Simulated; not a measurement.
# How the lattice of MgO takes up heat

MgO (space group P6̄m2, No. 187), with a = 2.909 Å and c = 2.658 Å. The phonons behind the curve were computed with PBEsol from force constants that density-functional perturbation theory gave on 4 × 4 × 4 wavevectors (a plane-wave cutoff of 420 eV and 20 × 20 × 12 k-points), at the computed lattice constants.

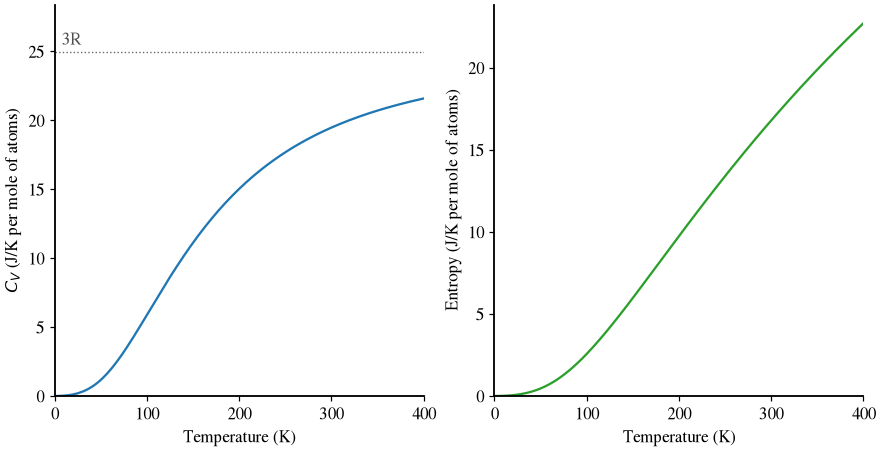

At 300 K the heat capacity is 19.5 J/K per mole of atoms, 78 % of the classical 3R = 24.9. It passes half of the classical value at 165 K. The highest phonon frequency is 665 cm⁻¹, which corresponds to 957 K: far below that temperature the stiffest modes are hardly excited. The vibrational entropy at 300 K is 16.8 J/K per mole of atoms. The calculation is harmonic and at constant volume, so a measured heat capacity at constant pressure lies somewhat higher at high temperature.

MgO normally takes another structure (Fm3̄m).

Run time: 6.2 min on 4 threads of Arm Neoverse V1, shared host (DFPT phonons, PBEsol, MgO, 2 atoms, k-mesh 20×20×12, cutoff 420 eV, q-mesh 4×4×4).
